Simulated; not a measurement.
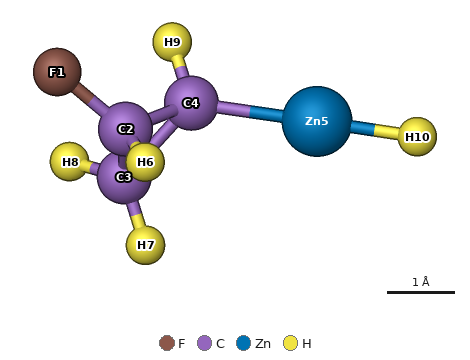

Fig. 1: The starting structure (ball-and-stick view, seen at a tilt; atoms are numbered from 1 in the order of the input). Sticks mark near contacts. Bond lengths as drawn: C–C 1.48 to 1.53 Å, C–F 1.37 Å, C–H 1.08 to 1.09 Å, C–Zn 1.93 Å and H–Zn 1.54 Å.

**C3H5FZn: molecular dynamics (part 1 of 3)**

System: C3H5FZn, SMILES FC1C[CH]1[ZnH].
Method: RKS BLYP-d3bj/def2-SVP.

The geometry comes from this level: PBE0-D4/def2-TZVP. Figures and captions count atoms from 1; the log counts them from 0 in places.

## Input file
```yaml
crystal:
  periodic: [false, false, false]
  atoms:
    - {symbol: F, position_ang: [-1.773847, -0.949065, 1.057093]}
    - {symbol: C, position_ang: [-0.565095, -0.335964, 0.860248]}
    - {symbol: C, position_ang: [0.429758, -1.060059, 0.045563]}
    - {symbol: C, position_ang: [-0.270760, 0.183464, -0.505959]}
    - {symbol: Zn, position_ang: [0.607957, 1.865769, -0.854616]}
    - {symbol: H, position_ang: [-0.270042, 0.205918, 1.752795]}
    - {symbol: H, position_ang: [1.475849, -1.017487, 0.327113]}
    - {symbol: H, position_ang: [0.110443, -2.017531, -0.348991]}
    - {symbol: H, position_ang: [-1.062077, -0.079259, -1.204512]}
    - {symbol: H, position_ang: [1.317815, 3.204223, -1.128714]}
basis:
  gaussian: {orbitals: def2-SVP}
hamiltonian: {xc: {name: BLYP}, dispersion: d3bj}
md: {timestep: 0.5 fs, n_steps: 50, ensemble: nve, temperature: 300, initial_velocities: maxwell_boltzmann, seed: 958}
```

Hardware: 4 threads of Intel Xeon @ 2.60GHz, 23 GiB of memory available, shared host.

Launched with:
```bash
dft run in.yaml --threads 4 --pin off --events-out ev --progress --plain --max-ram 10444MiB
```

## What the program printed
```
Functional definition: BLYP
  name "BLYP"
  cite "Becke, Phys. Rev. A 38, 3098 (1988) doi:10.1103/PhysRevA.38.3098"
  cite "Lee, Yang & Parr, Phys. Rev. B 37, 785 (1988) doi:10.1103/PhysRevB.37.785"
  parameter beta = 0.0042
  parameter a = 0.04918
  parameter b = 0.132
  parameter c = 0.2533
  parameter d = 0.349
  exchange = b88_x(beta = beta)
  correlation = lyp_c(a = a, b = b, c = c, d = d)
1270 factors; their error is unknown
mean field evaluation 1: about -54302.5902 eV, gradient 8.1e1 eV
mean field evaluation 2: about -54218.1558 eV, gradient 1.9e2 eV
mean field evaluation 4: about -54315.4489 eV, gradient 1.8e1 eV
mean field evaluation 8: about -54316.1043 eV, gradient 9.1e-2 eV
mean field evaluation 16: about -54316.0234 eV, gradient 6.4e-4 eV
mean field -54316.02338542 eV, -1996.0770426914 hartree, gradient 9.9e-6 eV, S^2 0.000000; 0 other end points of the search recorded, 0 dependent functions left out
the calculation of the forces begins
reference -54316.02371542 eV, -1996.0770548184 hartree; 31, 31 occupied and 81, 81 virtual orbitals, 1270 factors
md step     0: t =     0.00 fs  T =   300.0 K  F+E_penalty+E_count = -54316.43103054 eV  E_kin = 0.310224 eV  conserved = -54316.12080654 eV  (30 SCF iters)
these checks for a lower state are left out or cut short: starts, cluster_reference, orbital_swaps, neighbouring_geometries, increment
1270 factors; their error is unknown
mean field -54316.02263965 eV, -1996.0770152846 hartree, gradient 1.2e-5 eV, S^2 0.000000; 0 other end points of the search recorded, 0 dependent functions left out
the calculation of the forces begins
reference -54316.02296992 eV, -1996.0770274217 hartree; 31, 31 occupied and 81, 81 virtual orbitals, 1270 factors
md step     1: t =     0.50 fs  T =   299.1 K  F+E_penalty+E_count = -54316.43001814 eV  E_kin = 0.309265 eV  conserved = -54316.12075328 eV  (32 SCF iters)
[... from here on the SCF iterations and repeated set-up lines of each step are left out, up to the last step ...]
md step     2: t =     1.00 fs  T =   291.6 K  F+E_penalty+E_count = -54316.42220042 eV  E_kin = 0.301548 eV  conserved = -54316.12065241 eV  (32 SCF iters)
md step     3: t =     1.50 fs  T =   278.9 K  F+E_penalty+E_count = -54316.40898664 eV  E_kin = 0.288435 eV  conserved = -54316.12055190 eV  (32 SCF iters)
md step     4: t =     2.00 fs  T =   262.4 K  F+E_penalty+E_count = -54316.39185196 eV  E_kin = 0.271374 eV  conserved = -54316.12047819 eV  (33 SCF iters)
md step     5: t =     2.50 fs  T =   243.2 K  F+E_penalty+E_count = -54316.37193093 eV  E_kin = 0.251505 eV  conserved = -54316.12042605 eV  (32 SCF iters)
md step     6: t =     3.00 fs  T =   222.1 K  F+E_penalty+E_count = -54316.35006360 eV  E_kin = 0.229690 eV  conserved = -54316.12037325 eV  (33 SCF iters)
md step     7: t =     3.50 fs  T =   200.0 K  F+E_penalty+E_count = -54316.32711347 eV  E_kin = 0.206813 eV  conserved = -54316.12030082 eV  (32 SCF iters)
md step     8: t =     4.00 fs  T =   178.0 K  F+E_penalty+E_count = -54316.30424389 eV  E_kin = 0.184038 eV  conserved = -54316.12020564 eV  (33 SCF iters)
md step     9: t =     4.50 fs  T =   157.5 K  F+E_penalty+E_count = -54316.28293855 eV  E_kin = 0.162831 eV  conserved = -54316.12010717 eV  (33 SCF iters)
md step    10: t =     5.00 fs  T =   139.9 K  F+E_penalty+E_count = -54316.26472899 eV  E_kin = 0.144697 eV  conserved = -54316.12003160 eV  (33 SCF iters)
md step    11: t =     5.50 fs  T =   126.5 K  F+E_penalty+E_count = -54316.25080044 eV  E_kin = 0.130801 eV  conserved = -54316.11999986 eV  (33 SCF iters)
md step    12: t =     6.00 fs  T =   117.7 K  F+E_penalty+E_count = -54316.24167987 eV  E_kin = 0.121663 eV  conserved = -54316.12001640 eV  (33 SCF iters)
md step    13: t =     6.50 fs  T =   113.3 K  F+E_penalty+E_count = -54316.23717593 eV  E_kin = 0.117111 eV  conserved = -54316.12006528 eV  (33 SCF iters)
md step    14: t =     7.00 fs  T =   112.7 K  F+E_penalty+E_count = -54316.23661909 eV  E_kin = 0.116501 eV  conserved = -54316.12011857 eV  (33 SCF iters)
md step    15: t =     7.50 fs  T =   115.2 K  F+E_penalty+E_count = -54316.23928393 eV  E_kin = 0.119133 eV  conserved = -54316.12015078 eV  (33 SCF iters)
md step    16: t =     8.00 fs  T =   120.5 K  F+E_penalty+E_count = -54316.24475148 eV  E_kin = 0.124594 eV  conserved = -54316.12015725 eV  (33 SCF iters)
md step    17: t =     8.50 fs  T =   128.4 K  F+E_penalty+E_count = -54316.25295160 eV  E_kin = 0.132787 eV  conserved = -54316.12016452 eV  (33 SCF iters)
md step    18: t =     9.00 fs  T =   138.9 K  F+E_penalty+E_count = -54316.26379343 eV  E_kin = 0.143587 eV  conserved = -54316.12020675 eV  (52 SCF iters)
md step    19: t =     9.50 fs  T =   151.2 K  F+E_penalty+E_count = -54316.27665653 eV  E_kin = 0.156357 eV  conserved = -54316.12029957 eV  (33 SCF iters)
md step    20: t =    10.00 fs  T =   164.2 K  F+E_penalty+E_count = -54316.29017713 eV  E_kin = 0.169759 eV  conserved = -54316.12041773 eV  (33 SCF iters)
md step    21: t =    10.50 fs  T =   176.1 K  F+E_penalty+E_count = -54316.30261919 eV  E_kin = 0.182110 eV  conserved = -54316.12050961 eV  (33 SCF iters)
md step    22: t =    11.00 fs  T =   185.8 K  F+E_penalty+E_count = -54316.31262676 eV  E_kin = 0.192092 eV  conserved = -54316.12053523 eV  (32 SCF iters)
md step    23: t =    11.50 fs  T =   192.7 K  F+E_penalty+E_count = -54316.31981135 eV  E_kin = 0.199317 eV  conserved = -54316.12049478 eV  (32 SCF iters)
md step    24: t =    12.00 fs  T =   197.6 K  F+E_penalty+E_count = -54316.32475658 eV  E_kin = 0.204331 eV  conserved = -54316.12042552 eV  (32 SCF iters)
md step    25: t =    12.50 fs  T =   201.3 K  F+E_penalty+E_count = -54316.32848903 eV  E_kin = 0.208120 eV  conserved = -54316.12036906 eV  (33 SCF iters)
md step    26: t =    13.00 fs  T =   204.5 K  F+E_penalty+E_count = -54316.33185984 eV  E_kin = 0.211514 eV  conserved = -54316.12034552 eV  (33 SCF iters)
md step    27: t =    13.50 fs  T =   207.8 K  F+E_penalty+E_count = -54316.33524796 eV  E_kin = 0.214903 eV  conserved = -54316.12034473 eV  (33 SCF iters)
md step    28: t =    14.00 fs  T =   211.2 K  F+E_penalty+E_count = -54316.33869333 eV  E_kin = 0.218350 eV  conserved = -54316.12034375 eV  (33 SCF iters)
md step    29: t =    14.50 fs  T =   214.6 K  F+E_penalty+E_count = -54316.34222873 eV  E_kin = 0.221901 eV  conserved = -54316.12032753 eV  (33 SCF iters)
md step    30: t =    15.00 fs  T =   218.4 K  F+E_penalty+E_count = -54316.34610046 eV  E_kin = 0.225800 eV  conserved = -54316.12030054 eV  (32 SCF iters)
md step    31: t =    15.50 fs  T =   222.8 K  F+E_penalty+E_count = -54316.35070627 eV  E_kin = 0.230424 eV  conserved = -54316.12028266 eV  (33 SCF iters)
md step    32: t =    16.00 fs  T =   228.2 K  F+E_penalty+E_count = -54316.35630070 eV  E_kin = 0.236004 eV  conserved = -54316.12029653 eV  (33 SCF iters)
md step    33: t =    16.50 fs  T =   234.3 K  F+E_penalty+E_count = -54316.36265811 eV  E_kin = 0.242304 eV  conserved = -54316.12035381 eV  (33 SCF iters)
md step    34: t =    17.00 fs  T =   240.3 K  F+E_penalty+E_count = -54316.36890106 eV  E_kin = 0.248455 eV  conserved = -54316.12044598 eV  (33 SCF iters)
md step    35: t =    17.50 fs  T =   244.7 K  F+E_penalty+E_count = -54316.37362600 eV  E_kin = 0.253080 eV  conserved = -54316.12054603 eV  (33 SCF iters)
md step    36: t =    18.00 fs  T =   246.3 K  F+E_penalty+E_count = -54316.37531796 eV  E_kin = 0.254701 eV  conserved = -54316.12061704 eV  (33 SCF iters)
md step    37: t =    18.50 fs  T =   244.0 K  F+E_penalty+E_count = -54316.37290583 eV  E_kin = 0.252275 eV  conserved = -54316.12063073 eV  (33 SCF iters)
md step    38: t =    19.00 fs  T =   237.5 K  F+E_penalty+E_count = -54316.36618305 eV  E_kin = 0.245598 eV  conserved = -54316.12058493 eV  (33 SCF iters)
md step    39: t =    19.50 fs  T =   227.6 K  F+E_penalty+E_count = -54316.35582730 eV  E_kin = 0.235318 eV  conserved = -54316.12050974 eV  (33 SCF iters)
md step    40: t =    20.00 fs  T =   215.2 K  F+E_penalty+E_count = -54316.34295214 eV  E_kin = 0.222503 eV  conserved = -54316.12044875 eV  (33 SCF iters)
md step    41: t =    20.50 fs  T =   201.2 K  F+E_penalty+E_count = -54316.32847521 eV  E_kin = 0.208051 eV  conserved = -54316.12042441 eV  (33 SCF iters)
md step    42: t =    21.00 fs  T =   186.0 K  F+E_penalty+E_count = -54316.31279890 eV  E_kin = 0.192382 eV  conserved = -54316.12041691 eV  (33 SCF iters)
md step    43: t =    21.50 fs  T =   169.9 K  F+E_penalty+E_count = -54316.29609735 eV  E_kin = 0.175717 eV  conserved = -54316.12038045 eV  (33 SCF iters)
md step    44: t =    22.00 fs  T =   153.5 K  F+E_penalty+E_count = -54316.27897319 eV  E_kin = 0.158687 eV  conserved = -54316.12028570 eV  (33 SCF iters)
md step    45: t =    22.50 fs  T =   138.0 K  F+E_penalty+E_count = -54316.26287496 eV  E_kin = 0.142727 eV  conserved = -54316.12014749 eV  (33 SCF iters)
md step    46: t =    23.00 fs  T =   125.6 K  F+E_penalty+E_count = -54316.24985075 eV  E_kin = 0.129829 eV  conserved = -54316.12002200 eV  (33 SCF iters)
md step    47: t =    23.50 fs  T =   117.8 K  F+E_penalty+E_count = -54316.24174479 eV  E_kin = 0.121783 eV  conserved = -54316.11996208 eV  (33 SCF iters)
md step    48: t =    24.00 fs  T =   115.5 K  F+E_penalty+E_count = -54316.23941710 eV  E_kin = 0.119434 eV  conserved = -54316.11998332 eV  (33 SCF iters)
md step    49: t =    24.50 fs  T =   118.4 K  F+E_penalty+E_count = -54316.24249425 eV  E_kin = 0.122433 eV  conserved = -54316.12006121 eV  (33 SCF iters)
these checks for a lower state are left out or cut short: starts, cluster_reference, orbital_swaps, neighbouring_geometries, increment
1270 factors; their error is unknown
mean field -54315.85079587 eV, -1996.0707001421 hartree, gradient 1.3e-5 eV, S^2 0.000000; 0 other end points of the search recorded, 0 dependent functions left out
the calculation of the forces begins
reference -54315.85112906 eV, -1996.0707123867 hartree; 31, 31 occupied and 81, 81 virtual orbitals, 1270 factors
1270 factors; their error is unknown
mean field evaluation 416: about -54315.8508 eV, gradient 2.8e-2 eV
mean field -54315.85079587 eV, -1996.0707001421 hartree, gradient 1.3e-5 eV, S^2 0.000000; 1 other end points of the search recorded, 0 dependent functions left out
the calculation of the forces begins
reference -54315.85112906 eV, -1996.0707123867 hartree; 31, 31 occupied and 81, 81 virtual orbitals, 1270 factors
md step    50: t =    25.00 fs  T =   125.3 K  F+E_penalty+E_count = -54316.24973540 eV  E_kin = 0.129586 eV  conserved = -54316.12014983 eV  (52 SCF iters)
```

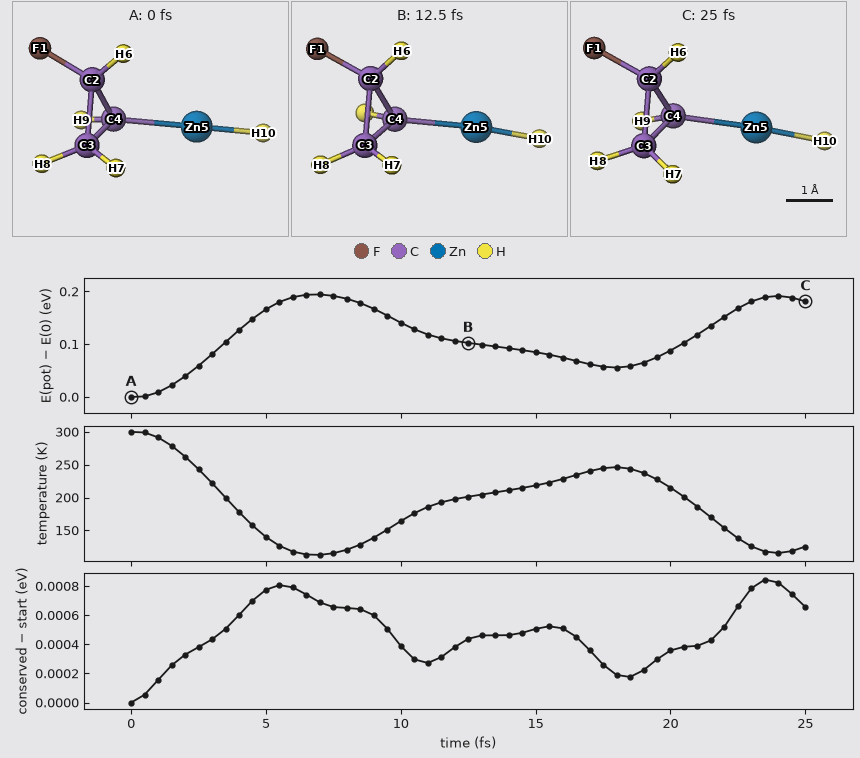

Fig. 2: Frames of the molecular dynamics (ball-and-stick, seen at a tilt) above the curves, on which the letters mark them. The trajectory kept here has 51 frames over 25 fs. The temperature starts at 300 K, ranges from 113 to 300 K and averages 194 K over the second half. The potential energy ends 0.181 eV above its first value. The conserved quantity stays within 0.00085 eV. After an unweighted best fit of the last frame on the first, the root-mean-square displacement is 0.12 Å, and H10 has moved furthest (0.23 Å).

```
Total energy: -54316.25006860 eV, -1996.0853731443 hartree
Atom 0 at    -1.835086    -1.010588     1.047698 Å, force     1.023109     0.451020     0.091351 eV/Å
Atom 1 at    -0.561891    -0.375350     0.915861 Å, force    -0.417563    -0.428119     1.842915 eV/Å
Atom 2 at     0.428559    -1.106214     0.061080 Å, force     0.039861     0.349728    -0.180192 eV/Å
Atom 3 at    -0.265489     0.206975    -0.396371 Å, force     0.467262     0.388501    -1.001911 eV/Å
Atom 4 at     0.622377     1.897352    -0.882582 Å, force     0.377388     0.469258    -0.105292 eV/Å
Atom 5 at    -0.221575     0.061724     1.914647 Å, force    -0.536938    -0.207157    -0.987340 eV/Å
Atom 6 at     1.518324    -1.080139     0.181113 Å, force     0.076564    -0.179921     0.540390 eV/Å
Atom 7 at     0.012052    -2.029964    -0.340590 Å, force     0.037959    -0.318840    -0.341959 eV/Å
Atom 8 at    -0.996563    -0.071413    -1.158417 Å, force    -0.616880     0.217729    -0.134764 eV/Å
Atom 9 at     1.391967     3.265879    -1.361466 Å, force    -0.450762    -0.742200     0.276803 eV/Å
Dipole moment:     0.254788     0.107830    -0.097043 e Å
```

## Trajectory as extended XYZ (Å, eV, eV/Å), 51 frames, from step=0 to step=50
```
10
Properties=species:S:1:pos:R:3:forces:R:3 step=0 time_fs=0.0 energy=-54316.43103 temperature=300.0
F    -1.7738   -0.9491    1.0571   -0.6593  -0.3147   0.1492
C    -0.5651   -0.3360    0.8602   -0.2551   0.0015   0.1967
C     0.4298   -1.0601    0.0456    0.2941  -0.1253  -0.1047
C    -0.2708    0.1835   -0.5060    0.2670   0.4878  -0.2622
Zn    0.6080    1.8658   -0.8546    0.0430   0.1056  -0.0628
H    -0.2700    0.2059    1.7528    0.2313   0.3581   0.5447
H     1.4758   -1.0175    0.3271    0.6123  -0.0010   0.1448
H     0.1104   -2.0175   -0.3490   -0.1611  -0.5499  -0.2100
H    -1.0621   -0.0793   -1.2045   -0.4302  -0.0726  -0.3806
H     1.3178    3.2042   -1.1287    0.0581   0.1103  -0.0151
10
Properties=species:S:1:pos:R:3:forces:R:3 step=1 time_fs=0.5 energy=-54316.43002 temperature=299.1
F    -1.7725   -0.9496    1.0563   -0.7943  -0.3656   0.1554
C    -0.5673   -0.3392    0.8625    0.0012   0.2988   0.3796
C     0.4285   -1.0607    0.0453    0.2781   0.0359  -0.0143
C    -0.2684    0.1850   -0.5066    0.2931   0.4662  -0.0421
Zn    0.6078    1.8659   -0.8550    0.1516   0.2836  -0.0997
H    -0.2722    0.2118    1.7628    0.1502   0.1498   0.2461
H     1.4703   -1.0222    0.3411    0.6384   0.0128   0.1067
H     0.1103   -2.0127   -0.3510   -0.2053  -0.7021  -0.2657
H    -1.0695   -0.0666   -1.1929   -0.4828  -0.1334  -0.4861
H     1.3281    3.2148   -1.1374   -0.0302  -0.0458   0.0203
10
Properties=species:S:1:pos:R:3:forces:R:3 step=2 time_fs=1.0 energy=-54316.42220 temperature=291.6
F    -1.7712   -0.9502    1.0556   -0.9270  -0.4144   0.1626
C    -0.5696   -0.3423    0.8648    0.2568   0.5910   0.5573
C     0.4273   -1.0614    0.0450    0.2941   0.1458   0.0691
C    -0.2659    0.1866   -0.5072    0.2712   0.4245   0.1320
Zn    0.6077    1.8661   -0.8555    0.2556   0.4517  -0.1359
H    -0.2740    0.2180    1.7733    0.0692  -0.0591  -0.0496
H     1.4664   -1.0269    0.3554    0.6073   0.0230   0.0518
H     0.1097   -2.0096   -0.3536   -0.2282  -0.7953  -0.2969
H    -1.0781   -0.0542   -1.1824   -0.4858  -0.1766  -0.5451
H     1.3384    3.2253   -1.1461   -0.1133  -0.1906   0.0545
10
Properties=species:S:1:pos:R:3:forces:R:3 step=3 time_fs=1.5 energy=-54316.40899 temperature=278.9
F    -1.7700   -0.9508    1.0548   -1.0558  -0.4604   0.1708
C    -0.5717   -0.3453    0.8673    0.5011   0.8606   0.7061
C     0.4262   -1.0621    0.0448    0.3335   0.1919   0.1403
C    -0.2634    0.1883   -0.5078    0.1955   0.3642   0.2565
Zn    0.6076    1.8662   -0.8559    0.3532   0.6070  -0.1706
H    -0.2756    0.2241    1.7837   -0.0038  -0.2524  -0.3175
H     1.4638   -1.0316    0.3697    0.5252   0.0302  -0.0198
H     0.1086   -2.0084   -0.3569   -0.2262  -0.8179  -0.2978
H    -1.0879   -0.0423   -1.1732   -0.4330  -0.2021  -0.5549
H     1.3484    3.2354   -1.1547   -0.1896  -0.3211   0.0867
10
Properties=species:S:1:pos:R:3:forces:R:3 step=4 time_fs=2.0 energy=-54316.39185 temperature=262.4
F    -1.7690   -0.9515    1.0541   -1.1787  -0.5027   0.1801
C    -0.5738   -0.3481    0.8699    0.7261   1.0951   0.8102
C     0.4251   -1.0627    0.0446    0.3849   0.1710   0.1953
C    -0.2609    0.1900   -0.5083    0.0676   0.2884   0.3344
Zn    0.6075    1.8664   -0.8563    0.4433   0.7474  -0.2032
H    -0.2772    0.2296    1.7934   -0.0639  -0.4188  -0.5413
H     1.4626   -1.0362    0.3841    0.4035   0.0354  -0.1057
H     0.1069   -2.0091   -0.3610   -0.1989  -0.7674  -0.2667
H    -1.0987   -0.0308   -1.1654   -0.3258  -0.2125  -0.5193
H     1.3579    3.2446   -1.1630   -0.2580  -0.4358   0.1162
10
Properties=species:S:1:pos:R:3:forces:R:3 step=5 time_fs=2.5 energy=-54316.37193 temperature=243.2
F    -1.7681   -0.9523    1.0535   -1.2938  -0.5409   0.1899
C    -0.5757   -0.3507    0.8726    0.9265   1.2861   0.8614
C     0.4241   -1.0633    0.0444    0.4366   0.0893   0.2325
C    -0.2583    0.1919   -0.5088   -0.1029   0.2020   0.3743
Zn    0.6074    1.8666   -0.8567    0.5249   0.8717  -0.2333
H    -0.2790    0.2341    1.8018   -0.1081  -0.5515  -0.7117
H     1.4623   -1.0407    0.3982    0.2572   0.0395  -0.2018
H     0.1048   -2.0117   -0.3657   -0.1494  -0.6509  -0.2062
H    -1.1103   -0.0199   -1.1588   -0.1731  -0.2118  -0.4478
H     1.3668    3.2529   -1.1711   -0.3178  -0.5336   0.1427
```

The run behind this (10 atoms in its input) needed 51 s on 4 threads of Intel Xeon at 2.6 GHz. The machine was shared, so the time is rough. The program was a development build.
